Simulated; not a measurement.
## The substitutional impurity Cl_O in SiO2 (P3_221) at charge +1

Aim: the structure, spin and electronic states of Cl_O in SiO2 (P3_221) with charge +1. The model is a cell of 72 host atoms with 1 O taken out and 1 Cl put in.

Main program and level: unnamed code; plane-wave PAW DFT, PBEsol; relaxation and single points of a defect supercell at fixed charge in a uniform background.

**1. The structure**

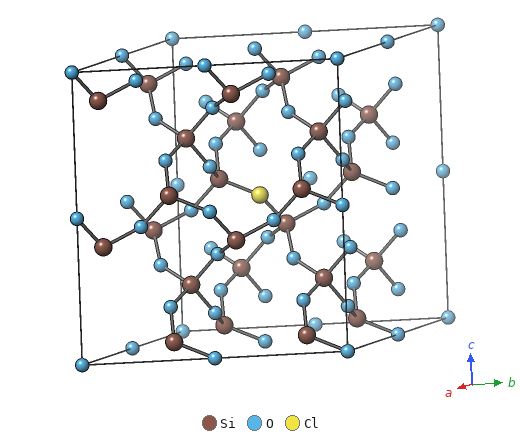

The cell as given, slightly off an axis (silicon brown, oxygen blue, chlorine yellow). Bonds to atoms that aren't drawn are left out. Some periodic images of atoms are drawn too.

The cell holds 72 atoms: 24 Si, 47 O and 1 Cl. Cell: a = 9.896 Å, b = 9.896 Å, c = 10.882 Å, α = 90.0°, β = 90.0°, γ = 120.0°. It derives from SiO2 (space group P3_221). Nearest the centre at fractional (0.294, 0.427, 0.441): Cl5 at 0.00 Å, Si11 at 1.62 Å, Si21 at 1.62 Å, O17 at 2.63 Å, O25 at 2.64 Å, O7 at 2.64 Å, O27 at 2.65 Å, O15 at 2.67 Å. The cell carries charge +1.

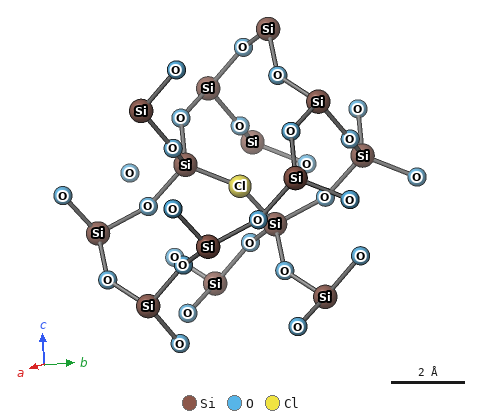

The atoms within 5 Å of the centre. Bonds to atoms that aren't drawn are left out.

Structure file:

```xyz
72
Lattice="9.8960 0.0000 0.0000 -4.9480 8.5702 0.0000 0.0000 0.0000 10.8825" Properties=species:S:1:pos:R:3 pbc="T T T"
Si   -1.1637    2.0156    1.8137
Si    1.3103    2.2695    0.0000
Si    2.3274    0.0000    3.6275
O    -1.0931    3.1412    2.9807
Cl    0.7930    3.6611    4.7945
O     0.3002    1.7678    1.1670
O     1.3809    1.1438    4.2742
O     2.7742    2.5173    0.6467
O     3.2670    0.6239    2.4605
Si   -1.1637    2.0156    7.2550
Si    1.3103    2.2695    5.4412
Si    2.3274    0.0000    9.0687
O    -1.0931    3.1412    8.4220
O     0.7930    3.6611   10.2357
O     0.3002    1.7678    6.6082
O     1.3809    1.1438    9.7155
O     2.7742    2.5173    6.0880
O     3.2670    0.6239    7.9017
Si   -3.6377    6.3007    1.8137
Si   -1.1637    6.5546    0.0000
Si   -0.1466    4.2851    3.6275
O    -3.5671    7.4263    2.9807
O    -1.6810    7.9462    4.7945
O    -2.1738    6.0529    1.1670
O    -1.0931    5.4289    4.2742
O     0.3002    6.8024    0.6467
O     0.7930    4.9090    2.4605
Si   -3.6377    6.3007    7.2550
Si   -1.1637    6.5546    5.4412
Si   -0.1466    4.2851    9.0687
O    -3.5671    7.4263    8.4220
O    -1.6810    7.9462   10.2357
O    -2.1738    6.0529    6.6082
O    -1.0931    5.4289    9.7155
O     0.3002    6.8024    6.0880
O     0.7930    4.9090    7.9017
Si    3.7843    2.0156    1.8137
Si    6.2583    2.2695    0.0000
Si    7.2754    0.0000    3.6275
O     3.8549    3.1412    2.9807
O     5.7410    3.6611    4.7945
O     5.2481    1.7678    1.1670
O     6.3288    1.1438    4.2742
O     7.7221    2.5173    0.6467
O     8.2149    0.6239    2.4605
Si    3.7843    2.0156    7.2550
Si    6.2583    2.2695    5.4412
Si    7.2754    0.0000    9.0687
O     3.8549    3.1412    8.4220
O     5.7410    3.6611   10.2357
O     5.2481    1.7678    6.6082
O     6.3288    1.1438    9.7155
O     7.7221    2.5173    6.0880
O     8.2149    0.6239    7.9017
Si    1.3103    6.3007    1.8137
Si    3.7843    6.5546    0.0000
Si    4.8014    4.2851    3.6275
O     1.3809    7.4263    2.9807
O     3.2670    7.9462    4.7945
O     2.7742    6.0529    1.1670
O     3.8549    5.4289    4.2742
O     5.2481    6.8024    0.6467
O     5.7410    4.9090    2.4605
Si    1.3103    6.3007    7.2550
Si    3.7843    6.5546    5.4412
Si    4.8014    4.2851    9.0687
O     1.3809    7.4263    8.4220
O     3.2670    7.9462   10.2357
O     2.7742    6.0529    6.6082
O     3.8549    5.4289    9.7155
O     5.2481    6.8024    6.0880
O     5.7410    4.9090    7.9017
```

The host's dielectric constants go in as inputs: (2.49, 2.49, 2.52) for the electrons alone, (4.62, 4.62, 4.85) with the ions, computed on the host (DFPT, PBEsol).

The cell's shortest repeat is 9.9 Å.

**2. Relaxing the atoms, PBEsol**

Each atom starts 0.05 Å or so off its site in a random direction. Forces are taken at one point at (¼, ¼, ¼). The cell holds 1 electron fewer than the neutral one, with a uniform background that keeps it neutral on the whole.

Input file qp1.relax/input.yaml:

```yaml
crystal:
  lattice:
    - [4.94798667, 0.0, 0.0]
    - [-2.47399333, 4.28508215, 0.0]
    - [0.0, 0.0, 5.44123921]
  atoms:
    - { symbol: Si, position: [0.0, 0.47037431, 0.33333333] }
    - { symbol: Si, position: [0.52962569, 0.52962569, 0.0] }
    - { symbol: Si, position: [0.47037431, 0.0, 0.66666667] }
    - { symbol: O, position: [0.1456078, 0.73306497, 0.54780649] }
    - { symbol: O, position: [0.58745717, 0.8543922, 0.88113982] }
    - { symbol: O, position: [0.26693503, 0.41254283, 0.21447315] }
    - { symbol: O, position: [0.41254283, 0.26693503, 0.78552685] }
    - { symbol: O, position: [0.8543922, 0.58745717, 0.11886018] }
    - { symbol: O, position: [0.73306497, 0.1456078, 0.45219351] }
  supercell: [2, 2, 2]
  defects: [{ substitution: { at: 4, symbol: Cl } }]
total_charge: 1
basis:
  ecutwfc: 420
  xc_grid: 2
hamiltonian:
  xc: pbesol
kpoints:
  mp_grid: { grid: [1, 1, 1], shift: [0.25, 0.25, 0.25] }
scf:
  occupations: { method: fixed }
  max_iter: 60
output:
  forces: true
  charged_corrections: { epsilon: [2.49, 2.49, 2.52], static_epsilon: [4.62, 4.62, 4.85] }
relax:
  f_tol: 0.02
  max_steps: 80
  random_displacement: { amplitude: 0.05, seed: 6291 }
checkpoint:
  write: "../qp1.relax.run"
  compress: false
  write_wavefunctions: true
  write_every: 100000
```

The run is started by

```sh
$ dft run input.yaml --threads 8 --pin off --max-ram 22609MiB --backend cpu --events-out ev --progress --plain --runs-dir out
```

Numbers of over 12 decimals in the logs are rounded to 6 here.

Output:

```text
[... repeated set-up lines and file paths are left out, and long positions are rounded to six places ...]
Engine: dft, aarch64-unknown-linux-gnu
Pseudopotentials: kind: paw
Pseudopotential: Si, paw, valence charge 4, recommended cutoff 420 eV (normal), Si.paw
Pseudopotential: O, paw, valence charge 6, recommended cutoff 420 eV (normal), O.paw
Pseudopotential: Cl, paw, valence charge 7, recommended cutoff 420 eV (normal), Cl.paw
Functional definition: PBEsol
  exchange = pbesol_x
  correlation = pbesol_c
Crystal: 72 atoms, lattice volume = 922.944 Å³
Basis set: ecut = 420 eV, 18049 PW (Γ), exchange–correlation on 144×144×150 points (8 copies of the dense FFT grid, shifted against one another)
Bands: 264, of which v1, the nominal top of the filled ones, is band 192 counted from 1 (191 counted from 0)
Symmetry: 1 space group operations
k-points: 1
Non-local potential: Si, projectors of the file, l = 0: 2, l = 1: 2, l = 2: 2
Non-local potential: O, projectors of the file, l = 0: 2, l = 1: 2, l = 2: 1
Non-local potential: Cl, projectors of the file, l = 0: 2, l = 1: 2, l = 2: 2
PAW form: soft (Blöchl's): semilocal exchange-correlation on the pseudo side does not see the compensation charge
PAW frozen core: Si, regenerated for the run's functional, and the local potential with it (the file was generated under x = pbe(κ = 0.804, μ = 0.219515), c = pbe(β = 0.066725))
PAW frozen core: O, regenerated for the run's functional, and the local potential with it (the file was generated under x = pbe(κ = 0.804, μ = 0.219515), c = pbe(β = 0.066725))
PAW frozen core: Cl, regenerated for the run's functional, and the local potential with it (the file was generated under x = pbe(κ = 0.804, μ = 0.219515), c = pbe(β = 0.066725))
PAW one-centre angular grid: Si, 110 points (default); XC on 64 Gauss nodes
PAW one-centre angular grid: O, 110 points (default); XC on 64 Gauss nodes
PAW one-centre angular grid: Cl, 110 points (default); XC on 64 Gauss nodes
Initial density: superposition of atomic densities (neutral atoms scaled as one to the charged cell's electrons: chi_scale 0, normalization atom), corrected by the library's trained network
Initial wavefunctions: pseudopotential atomic-orbital guess
Functional: x = pbesol(κ = 0.804, μ = 0.123457), c = pbesol(β = 0.046)
SCF iter   1: F=—  HF=-42411.773191 eV  |F-HF|=—  |Δ(HF+E_count)|=         —  Δρ=7.16e-3  dr2=4.25e-1  ethr=1.77e-3  ⟨swp⟩=7.0  Hψ=1012  notcnv=0  defer=70
preconditioner: auto → Resta (q_TF=auto, 2.357 Å⁻¹)  ε∞=3.1  [insulator: Δε(μ)=4.881 eV  Ē_g=16.534 eV  n_scr=212 (ndim 8)  ℏωp=24.0 eV  f_vac=0.110  ε∞_Penn≈3.1]
SCF iter   2: F=—  HF=-42411.649028 eV  |F-HF|=—  |Δ(HF+E_count)|=   1.24e-1  Δρ=1.54e-3  dr2=3.95e-2  ethr=1.11e-4  ⟨swp⟩=3.0  Hψ=419  notcnv=0  defer=70
SCF iter   3: F=—  HF=-42411.640719 eV  |F-HF|=—  |Δ(HF+E_count)|=   8.31e-3  Δρ=8.06e-4  dr2=1.20e-2  ethr=1.03e-5  ⟨swp⟩=4.0  Hψ=394  notcnv=0  defer=70
SCF iter   4: F=—  HF=-42411.637235 eV  |F-HF|=—  |Δ(HF+E_count)|=   3.48e-3  Δρ=3.25e-4  dr2=8.48e-4  ethr=3.13e-6  ⟨swp⟩=4.0  Hψ=393  notcnv=0  defer=70
SCF iter   5: F=—  HF=-42411.635952 eV  |F-HF|=—  |Δ(HF+E_count)|=   1.28e-3  Δρ=1.70e-4  dr2=2.22e-4  ethr=2.21e-7  ⟨swp⟩=2.0  Hψ=457  notcnv=0  defer=70
SCF iter   6: F=-42411.635932 eV  HF=-42411.635926 eV  |F-HF|=6.07e-6  |Δ(HF+E_count)|=   2.63e-5  Δρ=3.33e-5  dr2=9.29e-6  ethr=2.60e-9  ⟨swp⟩=4.0  Hψ=1044  notcnv=0
SCF 1 converged in 6 iterations: F = -42411.635932 eV  dr2 = 9.29e-6
  greatest PAW one-centre occupation: 0.945 electrons in one spin orbital (limit 2), on the Cl atom at site 4 (counted from 0), in its partial waves of l = 0
relax step   1: F+E_penalty+E_count = -42411.63593176 eV  Δ(F+E_penalty+E_count) = +0.000e0 eV  max|allowed force component| = 1.935e1 eV/Å  Δτ_max = 0.0000 Å  (6 SCF iters, dr2 threshold 1.00e-5 eV, accepted)
[... the SCF cycles and remarks between the steps are left out from here to the last step ...]
relax step   2: F+E_penalty+E_count = -42419.34618491 eV  Δ(F+E_penalty+E_count) = -7.710e0 eV  max|allowed force component| = 6.894e0 eV/Å  Δτ_max = 0.1974 Å  (7 SCF iters, dr2 threshold 1.00e-4 eV, accepted)
relax step   3: F+E_penalty+E_count = -42421.98917869 eV  Δ(F+E_penalty+E_count) = -2.643e0 eV  max|allowed force component| = 1.741e0 eV/Å  Δτ_max = 0.1949 Å  (6 SCF iters, dr2 threshold 1.00e-4 eV, accepted)
relax step   4: F+E_penalty+E_count = -42422.51097121 eV  Δ(F+E_penalty+E_count) = -5.218e-1 eV  max|allowed force component| = 5.371e-1 eV/Å  Δτ_max = 0.2000 Å  (5 SCF iters, dr2 threshold 1.00e-4 eV, accepted)
relax step   5: F+E_penalty+E_count = -42422.57335188 eV  Δ(F+E_penalty+E_count) = -6.238e-2 eV  max|allowed force component| = 2.825e-1 eV/Å  Δτ_max = 0.2000 Å  (7 SCF iters, dr2 threshold 1.84e-5 eV, accepted)
relax step   6: F+E_penalty+E_count = -42422.61057054 eV  Δ(F+E_penalty+E_count) = -3.722e-2 eV  max|allowed force component| = 9.208e-2 eV/Å  Δτ_max = 0.0760 Å  (6 SCF iters, dr2 threshold 7.59e-6 eV, accepted)
relax step   7: F+E_penalty+E_count = -42422.61443158 eV  Δ(F+E_penalty+E_count) = -3.861e-3 eV  max|allowed force component| = 2.313e-2 eV/Å  Δτ_max = 0.0283 Å  (6 SCF iters, dr2 threshold 9.01e-7 eV, accepted)
SCF iter   1: F=—  HF=-42422.617493 eV  |F-HF|=—  |Δ(HF+E_count)|=         —  Δρ=8.66e-4  dr2=4.20e-3  ethr=1.11e-5  ⟨swp⟩=6.0  Hψ=526  notcnv=0  defer=70
SCF iter   2: F=—  HF=-42422.616516 eV  |F-HF|=—  |Δ(HF+E_count)|=   9.78e-4  Δρ=4.67e-4  dr2=1.23e-3  ethr=1.09e-6  ⟨swp⟩=1.0  Hψ=272  notcnv=0  defer=70
SCF iter   3: F=—  HF=-42422.616200 eV  |F-HF|=—  |Δ(HF+E_count)|=   3.15e-4  Δρ=1.04e-4  dr2=6.48e-5  ethr=3.21e-7  ⟨swp⟩=2.0  Hψ=352  notcnv=0  defer=70
SCF iter   4: F=—  HF=-42422.615160 eV  |F-HF|=—  |Δ(HF+E_count)|=   1.04e-3  Δρ=3.28e-5  dr2=5.60e-6  ethr=1.69e-8  ⟨swp⟩=2.0  Hψ=390  notcnv=0  defer=66
SCF iter   5: F=—  HF=-42422.615162 eV  |F-HF|=—  |Δ(HF+E_count)|=   2.11e-6  Δρ=8.50e-6  dr2=6.60e-7  ethr=1.46e-9  ⟨swp⟩=2.0  Hψ=333  notcnv=0  defer=66
SCF iter   6: F=—  HF=-42422.615162 eV  |F-HF|=—  |Δ(HF+E_count)|=   1.20e-7  Δρ=3.75e-6  dr2=1.16e-7  ethr=2.60e-11  ⟨swp⟩=4.0  Hψ=797  notcnv=0
SCF iter   7: F=-42422.615162 eV  HF=-42422.615162 eV  |F-HF|=4.35e-9  |Δ(HF+E_count)|=   4.49e-8  Δρ=1.60e-6  dr2=1.96e-8  ethr=2.60e-11  ⟨swp⟩=4.0  Hψ=791  notcnv=0
SCF 8 converged in 7 iterations: F = -42422.615162 eV  dr2 = 1.96e-8
relax step   8: F+E_penalty+E_count = -42422.61516207 eV  Δ(F+E_penalty+E_count) = -7.305e-4 eV  max|allowed force component| = 1.046e-2 eV/Å  Δτ_max = 0.0163 Å  (7 SCF iters, accepted)
NSCF: frozen V_eff on 1 k-points
the band table was solved once a step of the walk had ended and its energy, with any forces and stress, was formed, with the checks that follow a solve (1417 applications of the Hamiltonian). They found nothing against the state; [...]
SCF converged after 7 iterations
Free energy (F): -42422.615162 eV
Harris-Foulkes:  -42422.615162 eV  (|F-HF|=4.35e-9)
Internal energy: -42422.615162 eV  (E = F + TS)
E sigma→0 (E₀):  -42422.615162 eV
Fermi energy:    2.430182 eV
--- Per-component energies (eV) ---
  E_band       = -1666.701641
  E_kinetic    = 9589.211517
  E_local      = -23291.486021  (includes V_loc(G=0)·N_el)
  E_nonlocal   = 2881.173991
  E_hartree    = 8306.089466
  E_xc         = -4860.483793
  E_vxc        = -5663.314389  (∫ρ·V_xc dr)
  E_paw        = -19827.796122  (= ΣΔE_a)
  E_vpaw       = -1794.592417  (= ΣTr[D̂ρ^β])
  E_aug_tail   = 0.121787  (compensation charges beyond the density's cutoff)
  E_ewald      = -15221.940408
  E_core_change = 2.494420  (= ΣΔE_core)
  E_smearing   = -0.000000  (= −TS)
  E_closure    = -0.000000  (closes the sum)
  E_deformation_potential = 11.826056  (in the stress; not in F)
  Σ components = -42422.615162   (vs F -42422.615162, Δ=0.00e0)
--- Forces (eV/Å), atoms counted from 1 ---
  atom   1  Si    -0.00106205    -0.00464976    -0.00301083
  atom   2  Si     0.00028931     0.00076856    -0.00161445
  [... 1 atom left out ...]
  atom   4  O     -0.00325203     0.00093617    -0.00091104
  atom   5  Cl    -0.00064112     0.01045617    -0.00231353
  [... 1 atom left out ...]
  atom   7  O      0.00242878    -0.00569791    -0.00004244
  [... 3 atoms left out ...]
  atom  11  Si    -0.00358357    -0.00325832     0.00291362
  [... 3 atoms left out ...]
  atom  15  O      0.00500300     0.00243830    -0.00315846
  [... 1 atom left out ...]
  atom  17  O     -0.00675828    -0.00440525     0.00028777
  [... 3 atoms left out ...]
  atom  21  Si    -0.00626133    -0.00263946     0.00649606
  [... 3 atoms left out ...]
  atom  25  O      0.00187205    -0.00528451    -0.00013431
  [... 1 atom left out ...]
  atom  27  O     -0.00011202     0.00434326    -0.00938180
  [... 8 atoms left out ...]
  atom  36  O      0.00100578     0.00011960     0.00079835
  [... 36 atoms left out ...]
  max |Σ_I F_I| component: 1.06e-5 eV/Å
--- Charged-cell corrections in eV (Makov–Payne, q = +1.000 e, ε = [4.620, 4.620, 4.850]) ---
  F (periodic)     = -42422.615162  (uncorrected; the corrections below are reported, never added to it)
  E_corr1          = +0.447357  (monopole, q²α_M/2ε̄L, of the cell on which ε is isotropic)
  F Makov-Payne    = -42422.167805  (F + E_corr1; no measured alignment; for a localised charge, not one spread in a band: unchecked)
  no potential alignment in this run, which stands beside a crystal: run the host's input off dft write-host-input, and read the two finished runs by dft place-levels (neither reads a slab, a wire or a sheet, whose cell leaves a vacuum)
--- Band table (eV) ---
  k-point 0: bands = ["-16.7810", "-16.6800", "-16.5248", "-16.4441", [... 256 left out ...] "14.0214", "14.0784", "14.1223", "14.1464"]
--- Relaxed structure (8 steps of the walk, 8 accepted, 0 SCFs on fresh bases) ---
  F+E_penalty+E_count = -42422.61516207 eV   max|allowed force component| = 1.046e-2 eV/Å
  atoms:
    - { symbol: Si, position: [-0.001212, 0.231726, 0.163924] }
    - { symbol: Si, position: [0.268459, 0.271203, -0.001725] }
    [... 1 atom left out ...]
    - { symbol: O, position: [0.070119, 0.361138, 0.276593] }
    - { symbol: Cl, position: [0.354529, 0.468378, 0.447356] }
    [... 1 atom left out ...]
    - { symbol: O, position: [0.196661, 0.127627, 0.390596] }
    [... 3 atoms left out ...]
    - { symbol: Si, position: [0.260479, 0.233069, 0.511095] }
    [... 3 atoms left out ...]
    - { symbol: O, position: [0.133302, 0.203301, 0.612275] }
    [... 1 atom left out ...]
    - { symbol: O, position: [0.422550, 0.260309, 0.562787] }
    [... 3 atoms left out ...]
    - { symbol: Si, position: [0.223188, 0.519203, 0.312146] }
    [... 3 atoms left out ...]
    - { symbol: O, position: [0.196629, 0.640122, 0.389959] }
    [... 1 atom left out ...]
    - { symbol: O, position: [0.353664, 0.583918, 0.208023] }
    [... 8 atoms left out ...]
    - { symbol: O, position: [0.367640, 0.576728, 0.725215] }
    [... 36 atoms left out ...]
```

Run time: 50 s. Hardware: 8 threads of Arm Neoverse V2, shared host; peak memory 1.6 GiB; 6 min of CPU time.

Relaxation path:

```tsv
step	energy less that of the first step (eV)	largest force component (eV/Å)
1	0.0000	19.3522
2	-7.7103	6.8941
3	-10.3532	1.7411
4	-10.8750	0.5371
5	-10.9374	0.2825
6	-10.9746	0.0921
7	-10.9785	0.0231
8	-10.9792	0.0105
```

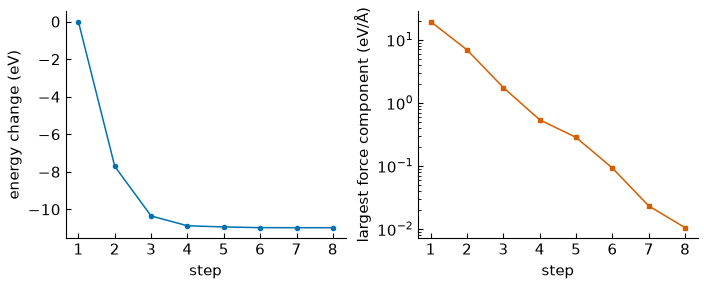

Energy and largest force along the relaxation.

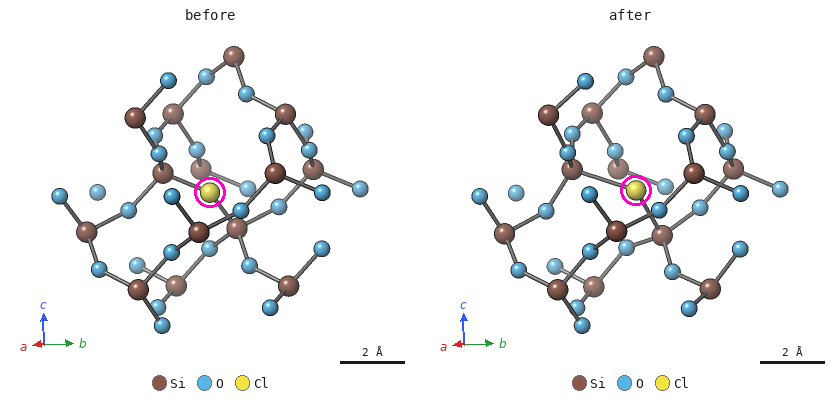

Before and after: the atoms that start within 5 Å of the centre. Cl5, which moves most, is ringed if it is among them. Bonds to atoms that aren't drawn are left out.

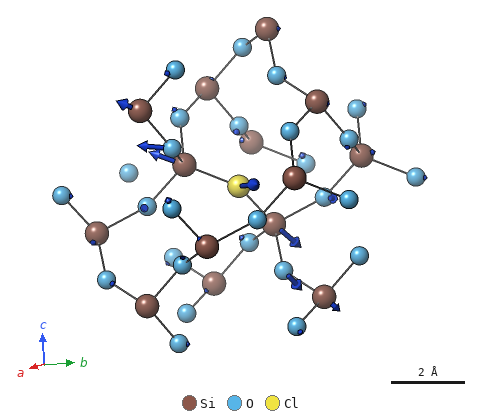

Displacements in the relaxation from the typed sites near the centre, exaggerated, the mean shift taken out; the longest in the cell stands for 0.53 Å. Bonds to atoms that aren't drawn are left out.

The atoms that moved most (Å, from the sites as typed, ahead of the random displacement, the mean shift of all atoms taken out):

```tsv
atom	dx	dy	dz	length
Cl5	0.394	0.348	0.074	0.531
Si21	-0.218	0.159	-0.230	0.355
Si11	0.110	-0.277	0.121	0.322
O17	0.115	-0.292	0.037	0.316
O27	-0.186	0.090	-0.196	0.285
O32	-0.183	-0.005	0.142	0.231
O18	0.135	-0.104	0.136	0.218
Si46	0.141	-0.135	0.092	0.216
```

The largest force component ends at 0.0105 eV/Å, within the tolerance of 0.02 eV/Å. The energy fell by 10.98 eV, counted from the randomly displaced start.

Neighbours of Cl5 at the end:

```tsv
atom	distance (Å)
Si11	2.145
Si21	2.182
O17	2.767
O27	2.846
O25	2.894
O7	2.987
O15	3.025
O4	3.085
O61	3.091
O69	3.123
```

(Part 1 of 2 ends here.)

[Logs are printed without paths, hosts, clocks, repeated set-up lines and the standing remarks that a program may print on its own settings, such as how far it seeks lower states.]

[Hosts, paths, dates, database ids (printed as entryN), source tags and the programs' standing remarks are cut or masked in the printed files.]

[A defect's name tells the site on which it was built; relaxed atoms can leave that site.]

[For some hosts the program warned that the k-mesh of the response run may be too coarse for force constants and the static dielectric constant; such warnings are not shown here.]
